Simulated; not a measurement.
# Y on the Si site in SiO₂: how the atoms around it move

Y on the Si site in SiO₂, a crystal with space group P3₁21: charge state −1, in a supercell of 72 atoms. The atoms were relaxed with r²SCAN.

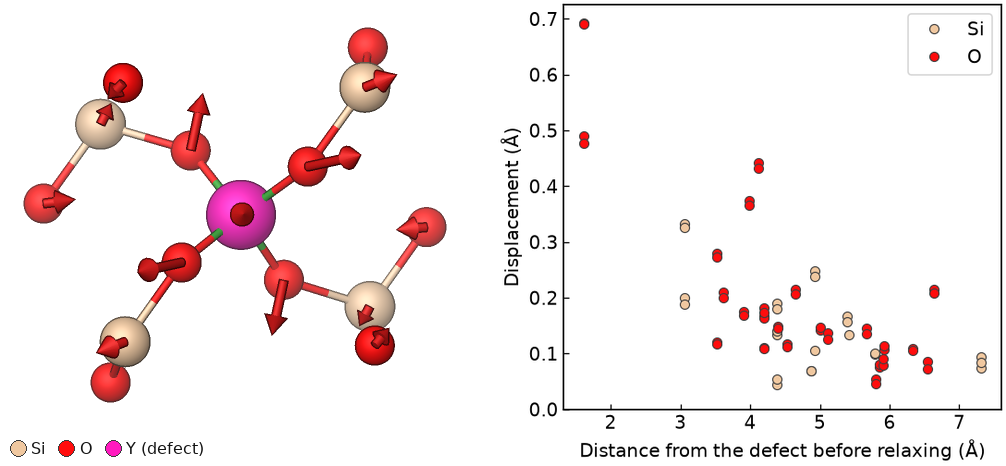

Left: the surroundings of the defect before relaxing, with arrows 2 times as long as the displacements. Right: how far each other atom moves.

The nearest neighbours of the Y atom are four O. Their distance from it grows from 1.61 to 2.08 Å on average. Y itself leaves the site's centre by 0.30 Å. The largest displacement of another atom is 0.69 Å; beyond 4.9 Å, half the shortest distance between a defect and its periodic image, no atom moves by more than 0.24 Å.

Run time: 2.7 min on 4 threads of Arm Neoverse V1, shared host (relaxation of atoms, r2SCAN, YSi23O48, 72 atoms, charge -1, k-mesh 1×1×1, cutoff 500 eV).
